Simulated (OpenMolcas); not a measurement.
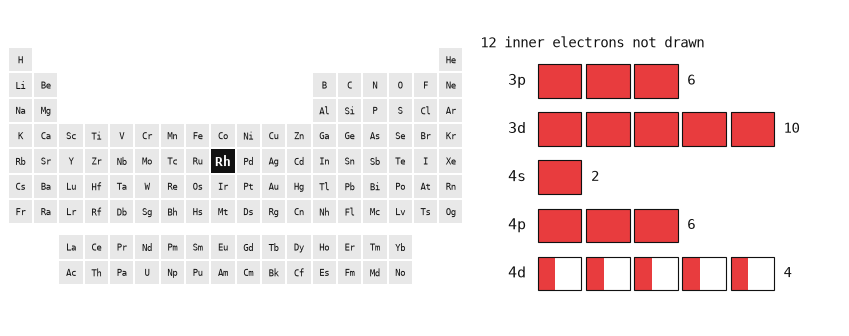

Left, the place of rhodium in the periodic table; right, the outer shells of the leading configuration of the lowest level: a box for each of the 2l + 1 orbitals, shaded by the share of the shell that is filled, with the electron count at the right.

# Multiconfigurational calculation: Rh⁵⁺ (part 1 of 2)

System: Rh⁵⁺.
Method: state-averaged CASSCF, active space 4 electrons in the shell 4d, basis ANO-RCC-MB, DKH4 scalar Hamiltonian, spin-orbit coupling by RASSI with atomic mean-field integrals (OpenMolcas).

## Input
```
&GATEWAY
Coord
1

Rh 0.0 0.0 0.0
Basis=ANO-RCC-MB
Group=XYZ
NoMove
AngMom=0.0 0.0 0.0
AMFI
&SEWARD
Relativistic=R04O02
&RASSCF
FileOrb=start.orb
Symmetry=1
Spin=5
nActEl=4 0 0
Inactive=9 9
Ras2=5 0
CIRoot=5 5 1
SDav=5
CIMx=300
Iter=120 100
PrWF=0.3
OrbListing=Nothing
MaxOrb=0
Atom
>>> COPY $Project.JobIph JOB001
&RASSCF
FileOrb=start.orb
Symmetry=1
Spin=3
nActEl=4 0 0
Inactive=9 9
Ras2=5 0
CIRoot=45 45 1
SDav=45
CIMx=300
Iter=120 100
PrWF=0.3
OrbListing=Nothing
MaxOrb=0
Atom
CIOnly
>>> COPY $Project.JobIph JOB002
&RASSCF
FileOrb=start.orb
Symmetry=1
Spin=1
nActEl=4 0 0
Inactive=9 9
Ras2=5 0
CIRoot=50 50 1
SDav=50
CIMx=300
Iter=120 100
PrWF=0.3
OrbListing=Nothing
MaxOrb=0
Atom
CIOnly
>>> COPY $Project.JobIph JOB003
&RASSI
NrOfJobIphs=3 5 30 22
1 2 3 4 5
1 2 3 4 5 6 7 8 9 10 11 12 13 14 15 16 17 18 19 20 21 22 23 24 25 26 27
28 29 30
1 2 3 4 5 6 7 8 9 10 11 12 13 14 15 16 17 18 19 20 21 22
IphNames
JOB001
JOB002
JOB003
EJob
SpinOrbit
DIPRint=1.0
SOCoupling=1000.0
Subsets=2
MEES
Property=10
'ANGMOM' 1 'ANGMOM' 2 'ANGMOM' 3 'MLTPL  1' 1 'MLTPL  1' 2 'MLTPL  1' 3
'AMFI' 1 'AMFI' 2 'AMFI' 3 'MLTPL  2' 6
SOProperty=3
'ANGMOM' 1 'ANGMOM' 2 'ANGMOM' 3
```

The file start.orb holds starting orbitals from an earlier step. A driver script formed the levels outside the program, from RASSI's spin-orbit matrix and the active-space energies, averaged over the components of each term or state.

Launched with:
```bash
OMP_NUM_THREADS=1 MOLCAS_MEM=2252 MOLCAS_PROJECT=a pymolcas a.inp > a.log  # once for each step of the input, in one work folder
```

## Log (extracts)
```
--- SEWARD ---
Basis set label: RH.ANO-RCC...5S4P2D.

      Electronic valence basis set:
      ------------------
      Associated Effective Charge  45.000000 au
      Associated Actual Charge     45.000000 au
      Nuclear Model: Point charge

      Shell  nPrim  nBasis  Cartesian Spherical Contaminant
         s      21       5        X
         p      18       4        X
         d      13       2                 X
Relativistic=R04O02
                  Relativistic Douglas-Kroll-Hess integrals:
                    - DKH order of Hamiltonian: 4
                    - DKH order of Properties : 2
--- RASSCF ---
Wave function specifications:
      -----------------------------

      Number of closed shell electrons          36
      Number of electrons in active shells       4
      Max number of holes in RAS1 space          0
      Max nr of electrons in RAS3 space          0
      Number of inactive orbitals               18
      Number of active orbitals                  5
      Number of secondary orbitals               4
      Spin quantum number                      2.0
      State symmetry                             1
Orbital specifications:
      -----------------------

      Symmetry species                           1   2
                                                ag  au
      Frozen orbitals                            0   0
      Inactive orbitals                          9   9
      Active orbitals                            5   0
      RAS1 orbitals                              0   0
      RAS2 orbitals                              5   0
      RAS3 orbitals                              0   0
      Secondary orbitals                         1   3
      Deleted orbitals                           0   0
      Number of basis functions                 15  12
      Number of CSFs                             5
      Number of root(s) required                 5
      Iter CI   SX   CI       RASSCF       Energy    max ROT     max BLB   max BLB  Level Ln srch  Step   QN
          iter iter root      energy       change     param      element    value   shift minimum  type update
 Nr of preliminary CI iterations:   1
      Total energies have been shifted. Add                -4000.00 au
        1   1    4    0  -774.67808011    0.00E+00  -6.18E-02    9  12 2  4.85E-01*  0.00   0.00    SX    NO
        2   1    4    0  -774.78611719   -1.08E-01* -4.91E-03    9  12 2  3.74E-02*  0.00   0.00    SX    NO
        3   1    3    0  -774.78679272   -6.76E-04*  3.54E-04    8  11 2  2.69E-03*  0.00   0.00    SX    NO
        4   1    3    0  -774.78679638   -3.66E-06* -2.61E-05    8  11 2  1.99E-04*  0.00   0.00    SX    NO
        5   1    3    0  -774.78679640   -2.02E-08*  2.09E-06    8  11 2  1.47E-05   0.00   1.08    QN   YES
        6   1    1    0  -774.78679640   -1.13E-10  -2.78E-12    9  15 1  1.94E-08   0.00   1.00    QN   YES
      Convergence after  6 iterations
        7   1    1    0  -774.78679640    4.55E-12  -2.78E-12    9  15 1  1.94E-08   0.00   1.00    QN   YES
      Natural orbitals and occupation numbers for root  1
      sym 1:   1.000000  -0.000000   1.000000   1.000000   1.000000
      Natural orbitals and occupation numbers for root  2
      sym 1:   1.000000   1.000000   1.000000   0.000000   1.000000
      Natural orbitals and occupation numbers for root  3
      sym 1:   1.000000   1.000000   1.000000   1.000000  -0.000000
::    RASSCF root number  1 Total energy:  -4774.78679640
::    RASSCF root number  2 Total energy:  -4774.78679640
::    RASSCF root number  3 Total energy:  -4774.78679640
::    RASSCF root number  4 Total energy:  -4774.78679640
::    RASSCF root number  5 Total energy:  -4774.78679640
--- RASSCF ---
Wave function specifications:
      -----------------------------

      Number of closed shell electrons          36
      Number of electrons in active shells       4
      Max number of holes in RAS1 space          0
      Max nr of electrons in RAS3 space          0
      Number of inactive orbitals               18
      Number of active orbitals                  5
      Number of secondary orbitals               4
      Spin quantum number                      1.0
      State symmetry                             1
Orbital specifications:
      -----------------------

      Symmetry species                           1   2
                                                ag  au
      Frozen orbitals                            0   0
      Inactive orbitals                          9   9
      Active orbitals                            5   0
      RAS1 orbitals                              0   0
      RAS2 orbitals                              5   0
      RAS3 orbitals                              0   0
      Secondary orbitals                         1   3
      Deleted orbitals                           0   0
      Number of basis functions                 15  12
      Number of CSFs                            45
      Number of root(s) required                45
      Iter CI   SX   CI       RASSCF       Energy    max ROT     max BLB   max BLB  Level Ln srch  Step   QN
          iter iter root      energy       change     param      element    value   shift minimum  type update
 Nr of preliminary CI iterations:   1
        1   1    0    0 -4774.67440453    0.00E+00   0.00E+00    4  10 1 -4.50E-03*  0.00   0.00    SX    NO
      Natural orbitals and occupation numbers for root  1
      sym 1:   1.107781   0.883928   0.605018   0.466425   0.936848
      Natural orbitals and occupation numbers for root  2
      sym 1:   0.450725   1.054326   0.662001   0.968600   0.864348
      Natural orbitals and occupation numbers for root  3
      sym 1:   0.938590   1.103123   0.656812   0.825634   0.475841
::    RASSCF root number  1 Total energy:  -4774.71298672
::    RASSCF root number  2 Total energy:  -4774.71298672
::    RASSCF root number  3 Total energy:  -4774.71298672
::    RASSCF root number  4 Total energy:  -4774.71298672
::    RASSCF root number  5 Total energy:  -4774.71298672
::    RASSCF root number  6 Total energy:  -4774.71298672
::    RASSCF root number  7 Total energy:  -4774.71298672
::    RASSCF root number  8 Total energy:  -4774.71298672
::    RASSCF root number  9 Total energy:  -4774.71298672
::    RASSCF root number 10 Total energy:  -4774.71298672
::    RASSCF root number 11 Total energy:  -4774.71298672
::    RASSCF root number 12 Total energy:  -4774.70392779
::    RASSCF root number 13 Total energy:  -4774.70392779
::    RASSCF root number 14 Total energy:  -4774.70392779
::    RASSCF root number 15 Total energy:  -4774.70191658
::    RASSCF root number 16 Total energy:  -4774.70191658
::    RASSCF root number 17 Total energy:  -4774.70191658
::    RASSCF root number 18 Total energy:  -4774.70191658
::    RASSCF root number 19 Total energy:  -4774.70191658
::    RASSCF root number 20 Total energy:  -4774.70191658
::    RASSCF root number 21 Total energy:  -4774.70191658
::    RASSCF root number 22 Total energy:  -4774.69421488
::    RASSCF root number 23 Total energy:  -4774.69421488
::    RASSCF root number 24 Total energy:  -4774.69421488
::    RASSCF root number 25 Total energy:  -4774.69421488
::    RASSCF root number 26 Total energy:  -4774.69421488
::    RASSCF root number 27 Total energy:  -4774.69421488
::    RASSCF root number 28 Total energy:  -4774.69421488
::    RASSCF root number 29 Total energy:  -4774.69421488
::    RASSCF root number 30 Total energy:  -4774.69421488
--- RASSCF ---
Wave function specifications:
      -----------------------------

      Number of closed shell electrons          36
      Number of electrons in active shells       4
      Max number of holes in RAS1 space          0
      Max nr of electrons in RAS3 space          0
      Number of inactive orbitals               18
      Number of active orbitals                  5
      Number of secondary orbitals               4
      Spin quantum number                      0.0
      State symmetry                             1
Orbital specifications:
      -----------------------

      Symmetry species                           1   2
                                                ag  au
      Frozen orbitals                            0   0
      Inactive orbitals                          9   9
      Active orbitals                            5   0
      RAS1 orbitals                              0   0
      RAS2 orbitals                              5   0
      RAS3 orbitals                              0   0
      Secondary orbitals                         1   3
      Deleted orbitals                           0   0
      Number of basis functions                 15  12
      Number of CSFs                            50
      Number of root(s) required                50
      Iter CI   SX   CI       RASSCF       Energy    max ROT     max BLB   max BLB  Level Ln srch  Step   QN
          iter iter root      energy       change     param      element    value   shift minimum  type update
 Nr of preliminary CI iterations:   1
        1   1    0    0 -4774.61820859    0.00E+00   0.00E+00    4  10 1 -6.75E-03*  0.00   0.00    SX    NO
      Natural orbitals and occupation numbers for root  1
      sym 1:   0.519232   0.790675   1.053334   0.485377   1.151382
      Natural orbitals and occupation numbers for root  2
      sym 1:   1.101876   0.960590   0.950402   0.564758   0.422374
      Natural orbitals and occupation numbers for root  3
      sym 1:   0.674920   0.266519   0.893548   1.056708   1.108305
::    RASSCF root number  1 Total energy:  -4774.67608188
::    RASSCF root number  2 Total energy:  -4774.67608188
::    RASSCF root number  3 Total energy:  -4774.67608188
::    RASSCF root number  4 Total energy:  -4774.67608188
::    RASSCF root number  5 Total energy:  -4774.67608188
::    RASSCF root number  6 Total energy:  -4774.67608188
::    RASSCF root number  7 Total energy:  -4774.67608188
::    RASSCF root number  8 Total energy:  -4774.67608188
::    RASSCF root number  9 Total energy:  -4774.67608188
::    RASSCF root number 10 Total energy:  -4774.67608188
::    RASSCF root number 11 Total energy:  -4774.67608188
::    RASSCF root number 12 Total energy:  -4774.67608188
::    RASSCF root number 13 Total energy:  -4774.67608188
::    RASSCF root number 14 Total energy:  -4774.66955140
::    RASSCF root number 15 Total energy:  -4774.66955140
::    RASSCF root number 16 Total energy:  -4774.66955140
::    RASSCF root number 17 Total energy:  -4774.66955140
::    RASSCF root number 18 Total energy:  -4774.66955140
::    RASSCF root number 19 Total energy:  -4774.66955140
::    RASSCF root number 20 Total energy:  -4774.66955140
::    RASSCF root number 21 Total energy:  -4774.66955140
::    RASSCF root number 22 Total energy:  -4774.66955140
::    RASSCF root number 23 Total energy:  -4774.65033162
::    RASSCF root number 24 Total energy:  -4774.64168740
::    RASSCF root number 25 Total energy:  -4774.64168740
::    RASSCF root number 26 Total energy:  -4774.64168740
::    RASSCF root number 27 Total energy:  -4774.64168740
::    RASSCF root number 28 Total energy:  -4774.64168740
::    RASSCF root number 29 Total energy:  -4774.61976635
::    RASSCF root number 30 Total energy:  -4774.61976635
```

(Continued in part 2.) Outcome of the run: converged.

Timing: the OpenMolcas run behind this needed 13 s of wall time on one thread (processor not recorded).
